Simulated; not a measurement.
# SiRh (Pm-3m): following an unstable mode

Aim: this structure of SiRh (Pm-3m) is to be tested for unstable modes, and one is followed downhill.

Calculated with an electronic-structure code; DFT PBEsol, scalar-relativistic, plane waves, PAW; PAW set soft_1.

## 1. Set-up

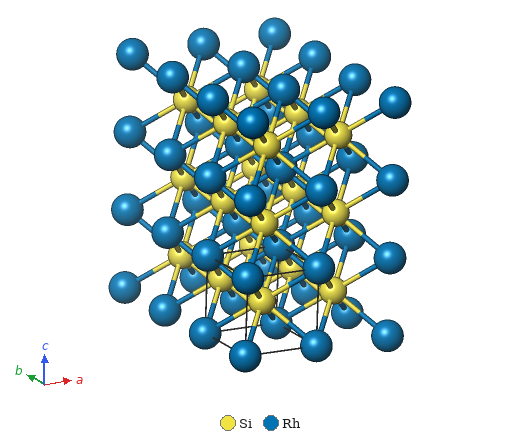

The cell as given, slightly off an axis (silicon yellow, rhodium blue). 2×3×3 cells are drawn. Some periodic images of atoms are drawn too.

## 2. Response at finite wavevector

The cell comes from relaxations at this level that are not shown. Stability and thermal properties need the whole zone. Linear response on a 4×4×4 q mesh gives force constants as far as a supercell of that size would.

Input file input.yaml:

```yaml
crystal:
  lattice:
    - [2.9472507572, 0.0, 0.0]
    - [0.0, 2.9472507572, 0.0]
    - [0.0, 0.0, 2.9472507572]
  atoms:
    - { symbol: Si, position: [0.5, 0.5, 0.5] }
    - { symbol: Rh, position: [0.0, 0.0, 0.0] }
kpoints:
  mp_grid: { grid: [16, 16, 16] }
hamiltonian:
  xc: pbesol
  pseudopotentials: { kind: paw, paw: { folder: soft_1 }, xc_functional: pbe }
scf:
  occupations: { method: methfessel_paxton, width: 0.2 }
output:
  eigenvalues: true
phonons:
  method: dfpt
  qmesh: [4, 4, 4]
  temperatures: { t_max: 1000, t_step: 50 }
  qpath:
    path:
      - [[0.0, 0.0, 0.0], [0.0, 0.5, 0.0], [0.5, 0.5, 0.0], [0.0, 0.0, 0.0], [0.5, 0.5, 0.5], [0.0, 0.5, 0.0]]
      - [[0.5, 0.5, 0.5], [0.5, 0.5, 0.0]]
    npoints: 10
```

Run with:

```
dft run input.yaml --threads 4 --pin off --max-ram 10240MiB --backend cpu --events-out ev --progress --plain --runs-dir out
```

Numbers of over 12 decimals in the logs are rounded to 6 here.

Log:

```text
Engine: dft, aarch64-unknown-linux-gnu
Pseudopotentials: kind: paw
Pseudopotential: Si, paw, valence charge 4, recommended cutoff 420 eV (normal), soft_1/Si.paw
Pseudopotential: Rh, paw, valence charge 17, recommended cutoff 420 eV (normal), soft_1/Rh.paw
Functional definition: PBEsol
  exchange = pbesol_x
  correlation = pbesol_c
Crystal: 2 atoms, lattice volume = 25.601 Å³
Basis set: ecut = 420 eV, 485 PW (Γ), exchange–correlation on 40×40×40 points (8 copies of the dense FFT grid, shifted against one another)
Bands: 15, of which v1, the nominal top of the filled ones, is band 11 counted from 1 (10 counted from 0)
Symmetry: 48 space group operations
k-points: 165 of 4096
Non-local potential: Si, projectors of the file, l = 0: 2, l = 1: 2, l = 2: 1
Non-local potential: Rh, projectors of the file, l = 0: 3, l = 1: 2, l = 2: 2, l = 3: 1
PAW form: soft (Blöchl's): semilocal exchange-correlation on the pseudo side does not see the compensation charge
PAW frozen core: Si, regenerated for the run's functional, and the local potential with it (the file was generated under x = pbe(κ = 0.804, μ = 0.219515), c = pbe(β = 0.066725))
PAW frozen core: Rh, regenerated for the run's functional, and the local potential with it (the file was generated under x = pbe(κ = 0.804, μ = 0.219515), c = pbe(β = 0.066725))
PAW one-centre angular grid: Si, 110 points (default); XC on 64 Gauss nodes
PAW one-centre angular grid: Rh, 590 points (default); XC on 64 Gauss nodes
Initial density: superposition of atomic densities (chi_scale 0.1, normalization cell, long waves kept (reshape's long-wave potential 0.00 eV rms))
Initial wavefunctions: pseudopotential atomic-orbital guess
Functional: x = pbesol(κ = 0.804, μ = 0.123457), c = pbesol(β = 0.046)
SCF iter   1: F=—  HF=-6962.338313 eV  |F-HF|=—  |Δ(HF+E_count)|=         —  Δρ=1.16e-1  dr2=4.27e0  ethr=3.10e-3  ⟨swp⟩=4.6  Hψ=12500  notcnv=0
preconditioner: auto → none  [metal: Δε(μ)=0.005 eV  Ē_g=9.705 eV  σ=0.200 eV  W_gap=0.02  n_scr=6 (ndim 8)  ℏωp=26.5 eV  f_vac=0.000  D(μ)=3.04/eV (n_scr^D=32)  sad-step TF]
SCF iter   2: F=—  HF=-6961.817326 eV  |F-HF|=—  |Δ(HF+E_count)|=   5.21e-1  S|Δr|=    0.00e0  Δρ=6.88e-2  dr2=1.57e0  ethr=3.10e-3  ⟨swp⟩=2.8  Hψ=5075  notcnv=0  defer=11
SCF iter   3: F=—  HF=-6961.517663 eV  |F-HF|=—  |Δ(HF+E_count)|=   3.00e-1  S|Δr|=    0.00e0  Δρ=7.64e-3  dr2=2.31e-2  ethr=3.10e-3  ⟨swp⟩=2.0  Hψ=3922  notcnv=0  defer=11
SCF iter   4: F=—  HF=-6961.514216 eV  |F-HF|=—  |Δ(HF+E_count)|=   3.45e-3  S|Δr|=    0.00e0  Δρ=1.14e-3  dr2=3.72e-4  ethr=1.10e-4  ⟨swp⟩=1.0  Hψ=3792  notcnv=0  defer=11
SCF iter   5: F=—  HF=-6961.514160 eV  |F-HF|=—  |Δ(HF+E_count)|=   5.56e-5  S|Δr|=    0.00e0  Δρ=2.59e-4  dr2=1.39e-5  ethr=1.77e-6  ⟨swp⟩=1.1  Hψ=2495  notcnv=0  defer=11
SCF iter   6: F=—  HF=-6961.514159 eV  |F-HF|=—  |Δ(HF+E_count)|=   1.52e-6  S|Δr|=    0.00e0  Δρ=8.93e-6  dr2=1.09e-8  ethr=6.62e-8  ⟨swp⟩=2.2  Hψ=3035  notcnv=0  defer=11
SCF iter   7: F=—  HF=-6961.514158 eV  |F-HF|=—  |Δ(HF+E_count)|=   3.18e-7  S|Δr|=    0.00e0  Δρ=1.18e-6  dr2=1.80e-10  ethr=5.19e-11  ⟨swp⟩=2.0  Hψ=4236  notcnv=0  defer=11
SCF iter   8: F=-6961.514158 eV  HF=-6961.514158 eV  |F-HF|=3.64e-12  |Δ(HF+E_count)|=  5.46e-11  S|Δr|=    0.00e0  Δρ=1.16e-7  dr2=1.73e-12  ethr=1.00e-12  ⟨swp⟩=5.6  Hψ=9935  notcnv=0
SCF 1 converged in 8 iterations: F = -6961.514158 eV  dr2 = 1.73e-12
  greatest PAW one-centre occupation: 0.999 electrons in one spin orbital (limit 2), on the Rh atom at site 1 (counted from 0), in its partial waves of l = 0
phonons: the bands overlap, so this run is a metal and interpolates without the dipole-dipole term. If the crystal is really an insulator or semiconductor, its LO-TO splitting is missing
NSCF: frozen V_eff on 165 k-points
NSCF: frozen V_eff on 405 k-points
DFPT response loops at q = (0, 0, 0) (fractional): preconditioner auto → Kerker (q_TF=auto, 2.640 Å⁻¹) (partly filled bands, converged f_vac=0.000); β = 1.00, the filter's whole step (`scf.mixing.beta` (0.50) is not read by the response loops under this deck's `scf.mixing.preconditioner`; to damp them name `kerker` or `kerker_dos`, under which they read `scf.mixing.beta`, and type it under 1.00, their step now; both keys bind the ground state too); Broyden in place of MSR1
NSCF: frozen V_eff on 2592 k-points
DFPT response loops at q = (0, 0, 0.25) (fractional): mixed as the last ones told, above
NSCF: frozen V_eff on 1458 k-points
DFPT response loops at q = (0, 0, -0.5) (fractional): mixed as the last ones told, above
NSCF: frozen V_eff on 4608 k-points
DFPT response loops at q = (0, 0.25, 0.25) (fractional): mixed as the last ones told, above
NSCF: frozen V_eff on 2592 k-points
DFPT response loops at q = (0, 0.25, -0.5) (fractional): mixed as the last ones told, above
NSCF: frozen V_eff on 1458 k-points
DFPT response loops at q = (0, -0.5, -0.5) (fractional): mixed as the last ones told, above
NSCF: frozen V_eff on 4352 k-points
DFPT response loops at q = (0.25, 0.25, 0.25) (fractional): mixed as the last ones told, above
NSCF: frozen V_eff on 4608 k-points
DFPT response loops at q = (0.25, 0.25, -0.5) (fractional): mixed as the last ones told, above
NSCF: frozen V_eff on 2592 k-points
DFPT response loops at q = (0.25, -0.5, -0.5) (fractional): mixed as the last ones told, above
NSCF: frozen V_eff on 810 k-points
DFPT response loops at q = (-0.5, -0.5, -0.5) (fractional): mixed as the last ones told, above
SCF converged after 8 iterations
Stability not checked: this state was not tested for a lower state beside it, because cold or Methfessel-Paxton smearing, or corrected tetrahedra, fill the levels in a way that the test cannot read (fill_not_monotonic; see scf.lower_state_search)
Free energy (F): -6961.514158 eV
Harris-Foulkes:  -6961.514158 eV  (|F-HF|=3.64e-12)
Internal energy: -6961.510690 eV  (E = F + TS)
E sigma→0 (E₀):  -6961.513291 eV
Entropy (-TS):   -0.003468 eV (-1.734 meV/atom)
Fermi energy:    18.749871 eV
--- Per-component energies (eV) ---
  E_band       = -106.968912
  E_kinetic    = 584.317555
  E_local      = -1963.781758  (includes V_loc(G=0)·N_el)
  E_nonlocal   = 323.096897
  E_hartree    = 772.786603
  E_xc         = -259.148151
  E_vxc        = -303.977921  (∫ρ·V_xc dr)
  E_paw        = -4038.637824  (= ΣΔE_a)
  E_vpaw       = -292.196879  (= ΣTr[D̂ρ^β])
  E_aug_tail   = -0.000018  (compensation charges beyond the density's cutoff)
  E_ewald      = -2380.451755
  E_core_change = 0.307761  (= ΣΔE_core)
  E_smearing   = -0.003468  (= −TS)
  E_closure    = 0.000000  (closes the sum)
  Σ components = -6961.514158   (vs F -6961.514158, Δ=0.00e0)
--- Band table (eV; the first three rows and the last of 165) ---
  k-point 0: bands = [... 7 lower, 16.7864, 16.7864, 16.7864, 21.0005, 21.0005, 21.0005, 27.3440, 27.3440]
  k-point 1: bands = [... 7 lower, 16.6671, 16.6671, 16.7958, 20.6709, 21.1773, 21.1773, 27.2044, 27.5867]
  k-point 2: bands = [... 7 lower, 16.3658, 16.3658, 16.8230, 19.9262, 21.6525, 21.6525, 26.8207, 27.9554]
  k-point 164: bands = [... 7 lower, 15.2856, 18.2197, 18.2197, 20.9382, 20.9382, 20.9382, 23.7370, 23.7370]
--- Phonons (Γ-DFPT): 2 representative perturbations + reference (Σ response iterations 7) ---
  ASR residual: 5.183e-5 → 0.000e0 eV/Å²; symmetrization residual: 8.425e-7 eV/Å²
  ASR residual per site (eV/Å²): 5.18e-5 1.12e-5
  Γ frequencies (cm⁻¹): 0.00 0.00 0.00 195.30 195.30 195.30
--- Phonons (arbitrary-q DFPT): 10 irreducible q on the 4×4×4 mesh ---
  q = [0.0000, 0.0000, 0.0000] (star 1, of the zone-centre solve; hermiticity 5.44e-7, symmetrization 1.01e-12): -0.00 -0.00 0.00 195.30 195.30 195.30
  q = [0.0000, 0.0000, 0.2500] (star 6, 4 solved perturbations in 4032 linear systems a pass and spin channel, the states on 1296 of 4096 k-point pairs; hermiticity 1.49e-6, symmetrization 2.39e-13): -10.83 61.20 61.20 217.20 217.20 267.78
  q = [0.0000, 0.0000, -0.5000] (star 3, 4 solved perturbations in 2268 linear systems a pass and spin channel, the states on 729 of 4096 k-point pairs; hermiticity 1.14e-8, symmetrization 5.72e-9): 58.17 58.17 111.51 243.53 243.53 355.00
  q = [0.0000, 0.2500, 0.2500] (star 12, 4 solved perturbations in 7056 linear systems a pass and spin channel, the states on 2304 of 4096 k-point pairs; hermiticity 1.63e-6, symmetrization 1.15e-13): -91.08 11.39 76.18 213.78 228.59 298.71
  q = [0.0000, 0.2500, -0.5000] (star 12, 6 solved perturbations on 1296 of 4096 k-point pairs; hermiticity 9.92e-7, symmetrization 2.79e-7): -39.99 70.63 116.91 212.94 251.55 306.65
  q = [0.0000, -0.5000, -0.5000] (star 3, 4 solved perturbations in 2268 linear systems a pass and spin channel, the states on 729 of 4096 k-point pairs; hermiticity 2.45e-6, symmetrization 6.67e-12): 79.19 79.19 82.68 183.51 244.66 244.66
  q = [0.2500, 0.2500, 0.2500] (star 8, 2 solved perturbations on 2176 of 4096 k-point pairs; hermiticity 6.47e-7, symmetrization 8.63e-13): -117.05 -117.05 7.76 242.68 242.68 270.50
  q = [0.2500, 0.2500, -0.5000] (star 12, 4 solved perturbations in 7056 linear systems a pass and spin channel, the states on 2304 of 4096 k-point pairs; hermiticity 6.73e-7, symmetrization 3.46e-8): -86.77 69.89 123.35 222.57 261.30 288.00
  q = [0.2500, -0.5000, -0.5000] (star 6, 4 solved perturbations in 4032 linear systems a pass and spin channel, the states on 1296 of 4096 k-point pairs; hermiticity 7.30e-7, symmetrization 6.74e-10): 65.69 93.64 93.64 235.48 266.39 266.39
  q = [-0.5000, -0.5000, -0.5000] (star 1, 2 solved perturbations on 405 of 4096 k-point pairs; hermiticity 4.58e-10, symmetrization 2.29e-10): 115.06 115.06 115.06 284.94 284.94 284.94
  sum rule: each row above includes the acoustic sum rule's correction from the zone centre's row sums; it moved no ω² by more than (0.71 cm⁻¹)²
  mesh force constants: q→R imaginary residual 2.04e-18; ASR residual 5.183e-5 → 0.000e0 eV/Å²; symmetrization residual 5.329e-15 eV/Å²
  interpolated dispersion: 62 rows × 6 modes
  density of states and harmonic sums: on the 24×24×24 q-mesh, interpolated from the force constants of a 4×4×4 supercell (no non-analytic term)
  largest difference from the sums on the solved wave vectors: F 3.58e-2 eV, S 4.20e-5 and C_V 6.19e-6 eV/K
  zero-point energy: 0.055763 eV/cell   skipped modes (ω ≤ 0): 427, of them read as no rigid motion or as one in doubt: 424 (1.025e0 modes/cell left out, lowest -117.13 cm⁻¹)   left out of the sums: 1.71e-1 of the cell's modes: C_V's classical limit lies that fraction below 3 k_B per atom; for a crystal, a wire or a layer, F and S can be off by more, and a phonons.interpolated_qmesh denser along its periods is the remedy for the sampling
```

Elapsed: 5.2 min, on 4 threads of Arm Neoverse V1, shared host; peak memory 2.2 GiB.

In the SCF lines HF is the Harris–Foulkes energy and dr2 the Hartree energy of the density residual, in eV; the loop may stop once dr2 is under the threshold and the program's other checks hold. Hψ counts applications of the Hamiltonian.

Numbers from this step:

* volume per atom: 12.80 Å³
* gap on the k-mesh: 0 eV
* sum-rule residual before enforcement: 5.18e-5 eV/Å²
* lowest frequency on the path: -117.0 cm⁻¹
* point group: m-3m
* highest frequency on the path or at a solved wavevector: 355 cm⁻¹
* highest optical mode at the zone centre (no LO-TO term): 195.3 cm⁻¹
* lowest optical zone-centre mode: 195.3 cm⁻¹
* lowest mode on the q mesh (acoustic modes at Γ apart): -117.0 cm⁻¹

Frequencies (cm⁻¹) solved at each irreducible wavevector; negative means imaginary. Frequencies by wavevector, by row:

| q in reciprocal lattice units | star | mode 1 | mode 2 | mode 3 | mode 4 | mode 5 | mode 6 |
| --- | --- | --- | --- | --- | --- | --- | --- |
| 0 0 0 | 1 | 0 | 0 | 0 | 195.3 | 195.3 | 195.3 |
| 0 0 0.25 | 6 | -10.8 | 61.2 | 61.2 | 217.2 | 217.2 | 267.8 |
| 0 0 -0.5 | 3 | 58.2 | 58.2 | 111.5 | 243.5 | 243.5 | 355 |
| 0 0.25 0.25 | 12 | -91.1 | 11.4 | 76.2 | 213.8 | 228.6 | 298.7 |
| 0 0.25 -0.5 | 12 | -40 | 70.6 | 116.9 | 212.9 | 251.6 | 306.6 |
| 0 -0.5 -0.5 | 3 | 79.2 | 79.2 | 82.7 | 183.5 | 244.7 | 244.7 |
| 0.25 0.25 0.25 | 8 | -117 | -117 | 7.8 | 242.7 | 242.7 | 270.5 |
| 0.25 0.25 -0.5 | 12 | -86.8 | 69.9 | 123.3 | 222.6 | 261.3 | 288 |
| 0.25 -0.5 -0.5 | 6 | 65.7 | 93.6 | 93.6 | 235.5 | 266.4 | 266.4 |
| -0.5 -0.5 -0.5 | 1 | 115.1 | 115.1 | 115.1 | 284.9 | 284.9 | 284.9 |

Interpolated from a 4×4×4 q mesh. Phonon branches along the path, in cm⁻¹:

| point | branch 1 | branch 2 | branch 3 | branch 4 | branch 5 | branch 6 |
| --- | --- | --- | --- | --- | --- | --- |
| Γ | 0 | 0 | 0 | 195 | 195 | 195 |
| X | 58 | 58 | 112 | 244 | 244 | 355 |
| M | 79 | 79 | 83 | 184 | 245 | 245 |
| Γ | 0 | 0 | 0 | 195 | 195 | 195 |
| R | 115 | 115 | 115 | 285 | 285 | 285 |
| X | 58 | 58 | 112 | 244 | 244 | 355 |
| jump to R | 115 | 115 | 115 | 285 | 285 | 285 |
| M | 79 | 79 | 83 | 184 | 245 | 245 |

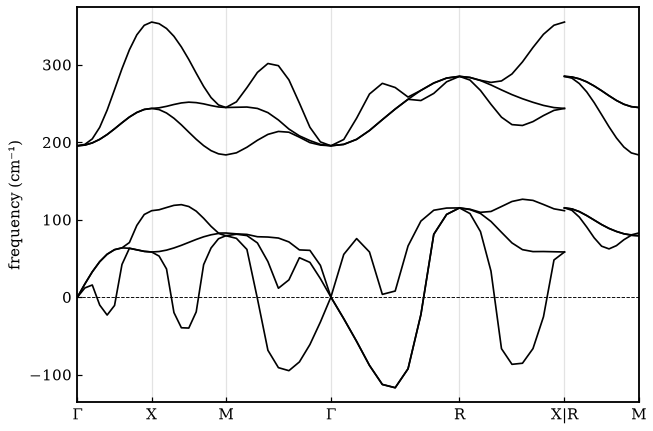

Phonon branches along the path.

Symmetry leaves 10 wavevectors to solve. The lowest mode among them, the acoustic zeros apart, lies at q = (0.25, 0.25, 0.25) and is imaginary, 117.0i cm⁻¹, so the energy falls along it.

## 3. The mode frozen in, largest atomic shift 0 Å

The mode followed lies at q = (0, 0.25, 0.25) with frequency 91.1i cm⁻¹, one of the unstable modes though not the softest. At small amplitude the distorted cell has space group no. 51 by a symmetry search on the positions. The undistorted cell that holds it gives the zero of energy on the same k mesh.

System of this step: SiRh. The structure is cubic, space group Pm-3m (No. 221). The conventional cell has a = 2.947 Å, b = 2.947 Å, c = 2.947 Å, α = 90.00°, β = 90.00°, γ = 90.00°. Si has 8 Rh at 2.55 Å nearest. Rh has 8 Si at 2.55 Å nearest. Farther neighbours are not listed.

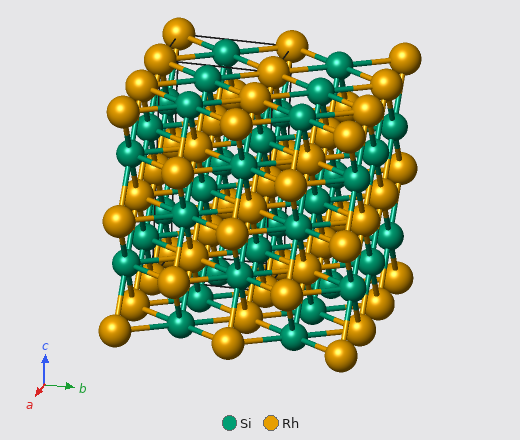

The cell of this step (silicon teal, rhodium orange). 3×2×1 cells are drawn. Some periodic images of atoms are drawn too.

input.yaml, the sections that differ from step 2:

```yaml
crystal:
  lattice:
    - [2.9472507572, 0.0, 0.0]
    - [0.0, 2.9472507572, -2.9472507572]
    - [0.0, 5.8945015144, 5.8945015144]
  atoms:
    - { symbol: Si, position: [0.5, 0.0, 0.25] }
    - { symbol: Si, position: [0.5, 0.5, 0.5] }
    - { symbol: Si, position: [0.5, 0.0, 0.75] }
    - { symbol: Si, position: [0.5, 0.5, 0.0] }
    - { symbol: Rh, position: [0.0, 1.0, 0.0] }
    - { symbol: Rh, position: [0.0, 0.5, 0.25] }
    - { symbol: Rh, position: [0.0, 0.0, 0.5] }
    - { symbol: Rh, position: [0.0, 0.5, 0.75] }
kpoints:
  mp_grid: { grid: [12, 8, 4] }
output:
  forces: true
  stress: true
  eigenvalues: true
# hamiltonian, scf: as in step 2
# phonons: removed
```

Log:

```text
[...]
Crystal: 8 atoms, lattice volume = 102.403 Å³
Basis set: ecut = 420 eV, 1999 PW (Γ), exchange–correlation on 40×60×120 points (8 copies of the dense FFT grid, shifted against one another)
Bands: 51, of which v1, the nominal top of the filled ones, is band 42 counted from 1 (41 counted from 0)
Symmetry: 32 space group operations
[...]
k-points: 105 of 384
[...]
k-point 0: bands = [... 38 lower, 16.7880, 16.7886, 18.1375, 19.1847, 19.1847, 20.6633, 20.6934, 20.6934, ... 5 higher]
  k-point 1: bands = [... 38 lower, 16.6266, 16.7355, 18.2003, 18.7246, 19.7411, 20.6367, 20.8046, 20.8122, ... 5 higher]
  k-point 2: bands = [... 38 lower, 16.5878, 16.5878, 18.3939, 18.3939, 20.3238, 20.3238, 20.6984, 20.6984, ... 5 higher]
  k-point 104: bands = [... 38 lower, 16.3652, 16.3652, 18.4060, 18.4060, 18.4060, 18.4060, 20.4228, 20.4228, ... 5 higher]
[key lines of the parts left out:]
SCF converged after 7 iterations
Free energy (F): -27846.056199 eV
Fermi energy:    18.758305 eV
P = ⅓ Tr σ = 0.0285 GPa (0.285 kbar)
```

It took 7.5 s on 4 threads; peak memory 0.66 GiB.

Numbers from this step:

```yaml
pressure: 0.02854 GPa
energy_from_the_undistorted_cell: 0 meV/atom
```

The run ends at a pressure of 0.03 GPa.

## 4. The mode frozen in, largest atomic shift 0.14 Å

The atoms are moved along the unstable eigenvector, the largest shift by 0.14 Å, with the cell fixed.

input.yaml, the sections that differ from step 3:

```yaml
crystal:
  lattice:
    - [2.9472507572, 0.0, 0.0]
    - [0.0, 2.9472507572, -2.9472507572]
    - [0.0, 5.8945015144, 5.8945015144]
  atoms:
    - { symbol: Si, position: [0.5, 0.0, 0.25] }
    - { symbol: Si, position: [0.5, 0.5213922761, 0.5] }
    - { symbol: Si, position: [0.5, 0.0, 0.75] }
    - { symbol: Si, position: [0.5, 0.4786077239, 0.0] }
    - { symbol: Rh, position: [0.0, 0.966411087, 0.0] }
    - { symbol: Rh, position: [0.0, 0.5, 0.25] }
    - { symbol: Rh, position: [0.0, 0.033588913, 0.5] }
    - { symbol: Rh, position: [0.0, 0.5, 0.75] }
# kpoints, hamiltonian, scf, output: as in step 3
```

Log:

```text
[...]
Crystal: 8 atoms, lattice volume = 102.403 Å³
Basis set: ecut = 420 eV, 1999 PW (Γ), exchange–correlation on 40×60×120 points (8 copies of the dense FFT grid, shifted against one another)
Bands: 51, of which v1, the nominal top of the filled ones, is band 42 counted from 1 (41 counted from 0)
Symmetry: 8 space group operations
[...]
k-points: 105 of 384
[...]
k-point 0: bands = [... 38 lower, 16.8170, 16.8312, 18.0864, 18.9024, 19.1098, 20.4486, 20.6177, 20.7960, ... 5 higher]
  k-point 1: bands = [... 38 lower, 16.6907, 16.7375, 18.1435, 18.5995, 19.5091, 20.3406, 20.7934, 20.8528, ... 5 higher]
  k-point 2: bands = [... 38 lower, 16.6196, 16.6196, 18.3167, 18.3167, 20.0041, 20.0041, 20.9194, 20.9194, ... 5 higher]
  k-point 104: bands = [... 38 lower, 16.4781, 16.4781, 18.3615, 18.3615, 18.4622, 18.4622, 20.4026, 20.4026, ... 5 higher]
[key lines of the parts left out:]
SCF converged after 7 iterations
Free energy (F): -27846.090931 eV
Fermi energy:    18.746760 eV
P = ⅓ Tr σ = 0.0210 GPa (0.210 kbar)
```

The job ended after 7.9 s (4 threads; peak memory 0.66 GiB; 31 s of CPU time).

Numbers from this step:

```
pressure                         : 0.02105 GPa
energy from the undistorted cell : -4.533 meV/atom
```

The energy, extrapolated to zero smearing, is -4.53 meV/atom against the undistorted cell.

The run ends at a pressure of 0.02 GPa, with forces up to 0.069 eV/Å.

## 5. Energy along the mode, all amplitudes (two of the runs are shown above)

An imaginary frequency means negative curvature, so the energy should fall and then rise again as anharmonic terms take over.

This step gave:

| Quantity | Value |
| --- | --- |
| depth at the lowest point sampled | 4.533 meV/atom |
| largest atomic shift at that point | 0.14 Å |

Table of energy from the parent by largest atomic shift:

| largest atomic shift (Å) | energy from the parent (meV/atom) |
| --- | --- |
| 0.000 | 0 |
| 0.040 | -0.624 |
| 0.080 | -2.19 |
| 0.140 | -4.53 |
| 0.220 | -3.17 |
| 0.320 | 10.8 |

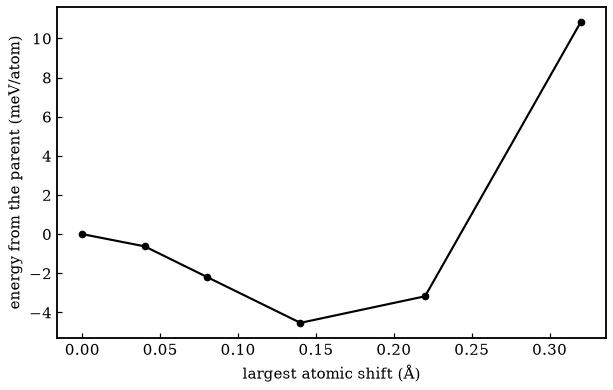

Energy from the parent against largest atomic shift.

Displacement at unit largest shift by atom:

| atom | x (Å) | y (Å) | z (Å) | size |
| --- | --- | --- | --- | --- |
| Si1 | 0.000 | 0.000 | 0.000 | 0.000 |
| Si2 | 0.000 | 0.450 | -0.450 | 0.636 |
| Si3 | 0.000 | 0.000 | 0.000 | 0.000 |
| Si4 | 0.000 | -0.450 | 0.450 | 0.636 |
| Rh5 | 0.000 | -0.707 | 0.707 | 1.000 |
| Rh6 | 0.000 | 0.000 | 0.000 | 0.000 |
| Rh7 | 0.000 | 0.707 | -0.707 | 1.000 |
| Rh8 | 0.000 | 0.000 | 0.000 | 0.000 |

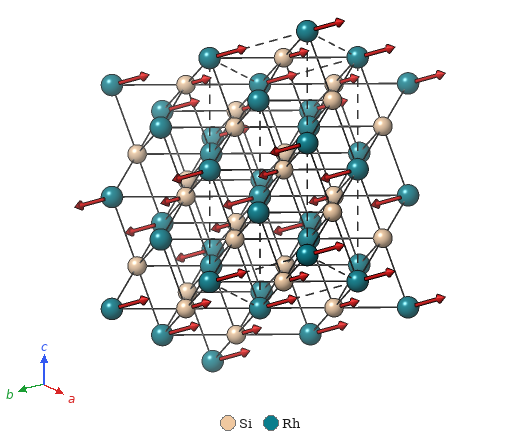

Displacement at unit largest shift as arrows, the longest 1.000 Å. 2×2×1 cells are drawn. Some periodic images of atoms are drawn too.

The lowest of the steps tried is at 0.14 Å, 4.53 meV/atom below the parent; the bottom of the well need not coincide with a step.

(Continued in part 2 of 3.)

[Logs are printed without paths, hosts, clocks, repeated set-up lines and the standing remarks that a program may print on its own settings, such as how far it seeks lower states.]

[Hosts, paths, dates, database ids (printed as entryN), source tags and the programs' standing remarks are cut or masked in the printed files.]
